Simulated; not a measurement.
# MoSe2: single-point calculation

System: MoSe2 (6 atoms in the cell).
Method: DFT PBE+D3(BJ), scalar-relativistic, plane waves, PAW, no spin polarisation.

The structure derives from a Materials Project entry. It belongs to a series of runs on one base structure; here: band edges sought over the zone.

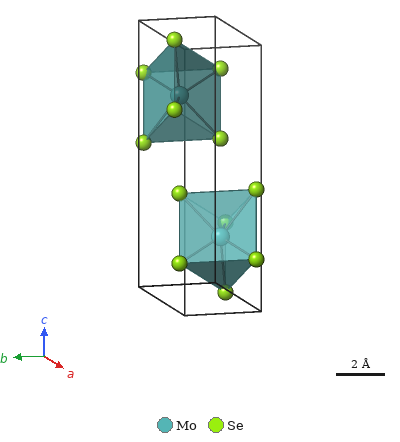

Fig. 1: The structure (polyhedral view of the cell of the calculation, seen at an oblique angle; polyhedra are completed across the faces of the cell). An atom can appear more than once, as a periodic image.

Results in brief:

| quantity | value |
| --- | --- |
| outcome | converged |
| space group (tolerance 0.01 Å) | P6₃/mmc (194) |
| electrons treated | 92 |
| free energy | −31795.1737 eV |
| Fermi energy | 13.228 eV |
| gap on the k-point mesh | 0.78 eV |
| gap on the band path | 0.74 eV |
| pressure | 0.02 GPa |
| largest force (length of the vector) | 0.005 eV/Å |
| hardware | 4 threads of AMD EPYC (Zen 3), 24 GiB of memory available, shared host |
| wall time | 9.7 s (CPU time 36 s) |
| peak memory | 0.64 GiB |

Input file:
```yaml
crystal:
  lattice:
    - [3.2766325969, 0.0, 0.0]
    - [-1.6383162985, 2.8376470678, 0.0]
    - [0.0, 0.0, 12.739703293]
  atoms:
    - { symbol: Mo, position: [0.6666666667, 0.3333333333, 0.2500249878] }
    - { symbol: Mo, position: [0.3333333333, 0.6666666667, 0.7499750122] }
    - { symbol: Se, position: [0.3333333333, 0.6666666667, 0.3814273711] }
    - { symbol: Se, position: [0.6666666667, 0.3333333333, 0.881375477] }
    - { symbol: Se, position: [0.3333333333, 0.6666666667, 0.118624523] }
    - { symbol: Se, position: [0.6666666667, 0.3333333333, 0.6185726289] }
basis:
  ecutwfc: 420
  xc_grid: 2
kpoints:
  mp_grid: { grid: [12, 12, 2] }
  band_path: { path: [VBM, CBM], npoints: 2 }
hamiltonian:
  xc: pbe
  dispersion: d3bj
scf:
  occupations: { method: gaussian, width: 0.01 }
output:
  forces: true
  stress: true
  eigenvalues: true
```

Launched with:
```bash
dft run input.yaml --threads 4 --pin off --max-ram 10240MiB --backend cpu --events-out ev --progress --plain --runs-dir out
```

Log:
```
Engine: dft, x86_64-unknown-linux-gnu
Pseudopotentials: kind: paw
Pseudopotential: Mo, paw, valence charge 14, recommended cutoff 420 eV (normal), Mo.paw
Pseudopotential: Se, paw, valence charge 16, recommended cutoff 420 eV (normal), Se.paw
Functional definition: PBE
  parameter kappa = 0.804
  parameter beta = 0.06672455060314922
  exchange = pbe_x(kappa = kappa, mu = beta*pi^2/3)
  correlation = pbe_c(beta = beta)
Crystal: 6 atoms, lattice volume = 118.453 Å³
Basis set: ecut = 420 eV, 2347 PW (Γ), exchange–correlation on 48×48×180 points (8 copies of the dense FFT grid, shifted against one another)
Bands: 56, of which v1, the nominal top of the filled ones, is band 46 counted from 1 (45 counted from 0)
Symmetry: 12 space group operations
Space group: P-3m1 (ITA 164), of the structure as read, at distance tolerance 4.9e-5 Å
k-points: 38 of 288
Non-local potential: Mo, projectors of the file, l = 0: 3, l = 1: 2, l = 2: 2, l = 3: 1
Non-local potential: Se, projectors of the file, l = 0: 2, l = 1: 2, l = 2: 3, l = 3: 1
PAW form: soft (Blöchl's): semilocal exchange-correlation on the pseudo side does not see the compensation charge
PAW one-centre angular grid: Mo, 590 points (default); XC on 64 Gauss nodes
PAW one-centre angular grid: Se, 590 points (default); XC on 64 Gauss nodes
Initial density: superposition of atomic densities (neutral atoms: chi_scale 0, normalization atom), corrected by the library's trained network
Initial wavefunctions: pseudopotential atomic-orbital guess
Functional: x = pbe(κ = 0.804, μ = 0.2195149727645171), c = pbe(β = 0.06672455060314922)
SCF iter   1: F=—  HF=-31795.161449 eV  |F-HF|=—  |Δ(HF+E_count)|=         —  Δρ=5.11e-3  dr2=1.71e-2  ethr=1.77e-3  ⟨swp⟩=6.3  Hψ=7439  notcnv=0  defer=3
preconditioner: auto → Resta (q_TF=auto, 2.616 Å⁻¹)  ε∞=6.6  [insulator: Δε(μ)=0.779 eV  Ē_g=8.650 eV  σ=0.010 eV  W_gap=1.00  n_scr=40 (ndim 8)  ℏωp=20.5 eV  f_vac=0.033  D(μ)=0.00/eV (n_scr^D=0)  ε∞_Penn≈6.6]
SCF iter   2: F=—  HF=-31795.169824 eV  |F-HF|=—  |Δ(HF+E_count)|=   8.37e-3  Δρ=2.91e-3  dr2=3.68e-3  ethr=1.86e-5  ⟨swp⟩=2.0  Hψ=3448  notcnv=0  defer=76
SCF iter   3: F=—  HF=-31795.172405 eV  |F-HF|=—  |Δ(HF+E_count)|=   2.58e-3  Δρ=1.60e-3  dr2=1.10e-3  ethr=4.00e-6  ⟨swp⟩=2.3  Hψ=2947  notcnv=0  defer=76
SCF iter   4: F=—  HF=-31795.173670 eV  |F-HF|=—  |Δ(HF+E_count)|=   1.26e-3  Δρ=1.06e-4  dr2=7.71e-6  ethr=1.20e-6  ⟨swp⟩=2.0  Hψ=3012  notcnv=0  defer=76
SCF iter   5: F=—  HF=-31795.173680 eV  |F-HF|=—  |Δ(HF+E_count)|=   9.47e-6  Δρ=4.91e-5  dr2=2.14e-6  ethr=8.38e-9  ⟨swp⟩=2.0  Hψ=3727  notcnv=0  defer=76
SCF iter   6: F=—  HF=-31795.173681 eV  |F-HF|=—  |Δ(HF+E_count)|=   1.74e-6  Δρ=1.34e-5  dr2=2.71e-7  ethr=2.32e-9  ⟨swp⟩=2.0  Hψ=3713  notcnv=0  defer=76
SCF iter   7: F=-31795.173682 eV  HF=-31795.173682 eV  |F-HF|=1.63e-8  |Δ(HF+E_count)|=   1.38e-7  Δρ=4.18e-6  dr2=3.32e-8  ethr=1.09e-10  ⟨swp⟩=8.6  Hψ=7439  notcnv=0
SCF 1 converged in 7 iterations: F = -31795.173682 eV  dr2 = 3.32e-8
  greatest PAW one-centre occupation: 1.000 electrons in one spin orbital (limit 2), on the Se atom at site 5 (counted from 0), in its partial waves of l = 2
NSCF: frozen V_eff on 34 k-points
NSCF: frozen V_eff on 34 k-points
NSCF: frozen V_eff on 34 k-points
NSCF: frozen V_eff on 23 k-points
NSCF: frozen V_eff on 14 k-points
NSCF: frozen V_eff on 11 k-points
NSCF: frozen V_eff on 23 k-points
NSCF: frozen V_eff on 4 k-points
NSCF: frozen V_eff on 10 k-points
NSCF: frozen V_eff on 7 k-points
NSCF: frozen V_eff on 19 k-points
NSCF: frozen V_eff on 4 k-points
NSCF: frozen V_eff on 19 k-points
NSCF: frozen V_eff on 4 k-points
NSCF: frozen V_eff on 6 k-points
NSCF: frozen V_eff on 3 k-points
SCF converged after 7 iterations
Free energy (F): -31795.173682 eV
Harris-Foulkes:  -31795.173682 eV  (|F-HF|=1.63e-8)
Internal energy: -31795.173682 eV  (E = F + TS)
E sigma→0 (E₀):  -31795.173682 eV
Fermi energy:    13.227594 eV
--- Per-component energies (eV) ---
  E_band       = -1593.259550
  E_kinetic    = 1360.852661
  E_local      = -11465.829558  (includes V_loc(G=0)·N_el)
  E_nonlocal   = -2095.727163
  E_hartree    = 5437.558912
  E_xc         = -786.652733
  E_vxc        = -854.675188  (∫ρ·V_xc dr)
  E_paw        = -14048.313057  (= ΣΔE_a)
  E_vpaw       = 587.011355  (= ΣTr[D̂ρ^β])
  E_aug_tail   = -0.002278  (compensation charges beyond the density's cutoff)
  E_ewald      = -10194.185768
  E_disp       = -2.874698  (pairwise vdW)
  E_smearing   = -0.000000  (= −TS)
  E_closure    = 0.000000  (closes the sum)
  Σ components = -31795.173682   (vs F -31795.173682, Δ=0.00e0)
--- Forces (eV/Å), atoms counted from 1 ---
  atom   1  Mo     0.00000000     0.00000000     0.00018021
  atom   2  Mo    -0.00000000    -0.00000000    -0.00018021
  atom   3  Se    -0.00000000     0.00000000     0.00396953
  atom   4  Se     0.00000000    -0.00000000     0.00494062
  atom   5  Se     0.00000000     0.00000000    -0.00494062
  atom   6  Se     0.00000000    -0.00000000    -0.00396953
  max |Σ_I F_I| component: 2.31e-18 eV/Å
--- Stress (GPa, compression-positive) ---
        0.033595       0.000000       0.000000
        0.000000       0.033595       0.000000
        0.000000       0.000000       0.003119
  P = ⅓ Tr σ = 0.0234 GPa (0.234 kbar)
--- Band table (eV; the first three rows and the last of 38) ---
  k-point 0: bands = ["-48.3536", "-48.3536", "-34.9680", "-34.9680", "-34.9680", "-34.9680", "-34.9676", "-34.9676", "-34.9676", "-34.9676", "-34.9328", "-34.9328", "-34.9323", "-34.9323", "-34.9318", "-34.9318", "-34.9314", "-34.9314", "-34.9190", "-34.9186", "-34.9170", "-34.9166", "-22.5214", "-22.5213", "-22.3190", "-22.3190", "-22.3190", "-22.3190", "-2.0963", "-1.7276", "-1.1878", "-0.6448", "6.2443", "7.5499", "9.2839", "10.3230", "10.3230", "10.3436", "10.3436", "11.3031", "11.3031", "11.3642", "11.3642", "11.6523", "12.1498", "12.8395", "15.3103", "15.3103", "15.3979", "15.3979", "15.4521", "15.4521", "15.7041", "15.7041", "18.2099", "18.7153"]
  k-point 1: bands = ["-48.3536", "-48.3536", "-34.9680", "-34.9680", "-34.9680", "-34.9680", "-34.9676", "-34.9676", "-34.9676", "-34.9676", "-34.9326", "-34.9326", "-34.9326", "-34.9326", "-34.9316", "-34.9316", "-34.9315", "-34.9315", "-34.9189", "-34.9188", "-34.9168", "-34.9168", "-22.5214", "-22.5214", "-22.3190", "-22.3190", "-22.3190", "-22.3190", "-1.9571", "-1.9566", "-0.8744", "-0.8738", "6.7527", "6.7538", "10.3330", "10.3330", "10.3330", "10.3330", "10.4199", "10.4210", "11.3337", "11.3337", "11.3338", "11.3338", "12.6747", "12.6757", "15.3273", "15.3273", "15.3275", "15.3275", "15.6042", "15.6042", "15.6044", "15.6044", "18.5020", "18.5020"]
  k-point 2: bands = ["-48.3519", "-48.3519", "-34.9680", "-34.9679", "-34.9677", "-34.9677", "-34.9676", "-34.9676", "-34.9673", "-34.9673", "-34.9328", "-34.9328", "-34.9324", "-34.9324", "-34.9320", "-34.9319", "-34.9315", "-34.9314", "-34.9189", "-34.9185", "-34.9168", "-34.9165", "-22.5173", "-22.5172", "-22.3379", "-22.3379", "-22.3233", "-22.3233", "-1.9972", "-1.6312", "-1.1265", "-0.5966", "6.3654", "7.6688", "9.1770", "10.0616", "10.0976", "10.4167", "10.4456", "10.8956", "11.1375", "11.2068", "11.3519", "11.6794", "12.2813", "12.6640", "15.1090", "15.1289", "15.1780", "15.2823", "15.2861", "15.4281", "15.5701", "15.5735", "18.7681", "19.2084"]
  k-point 37: bands = ["-48.3253", "-48.3253", "-34.9658", "-34.9658", "-34.9651", "-34.9650", "-34.9649", "-34.9648", "-34.9647", "-34.9647", "-34.9343", "-34.9343", "-34.9335", "-34.9335", "-34.9328", "-34.9327", "-34.9322", "-34.9322", "-34.9165", "-34.9165", "-34.9142", "-34.9142", "-22.5277", "-22.5277", "-22.4934", "-22.4934", "-22.4519", "-22.4519", "0.2147", "0.2147", "0.2743", "0.2743", "7.2726", "7.2730", "7.7448", "7.7448", "8.3808", "8.3812", "8.6456", "8.6456", "9.6940", "9.6940", "10.2109", "10.2109", "12.4088", "12.4090", "14.0179", "14.0179", "14.8964", "14.8973", "15.5531", "15.5531", "16.7671", "16.7671", "19.1533", "19.1539"]
```

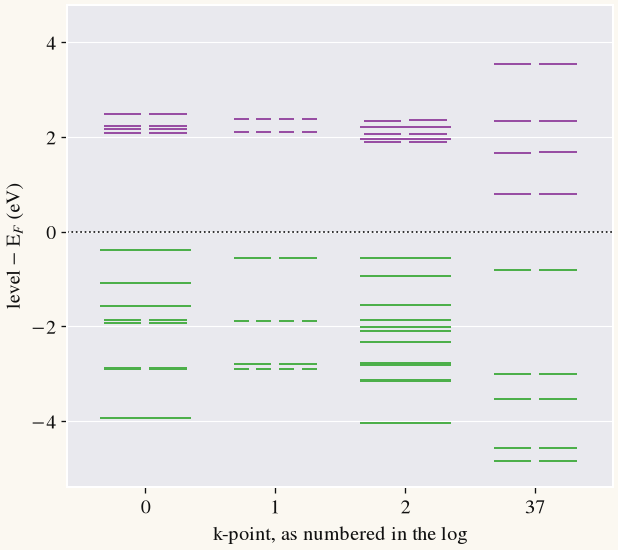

Fig. 2: Kohn–Sham levels near the Fermi level (dotted) at the few k-points that the log prints; levels within 0.02 eV of each other stand side by side. Among these points the highest filled and lowest empty levels are 1.18 eV apart; the gap on the full mesh, 0.78 eV, has an edge at a point that isn't printed.
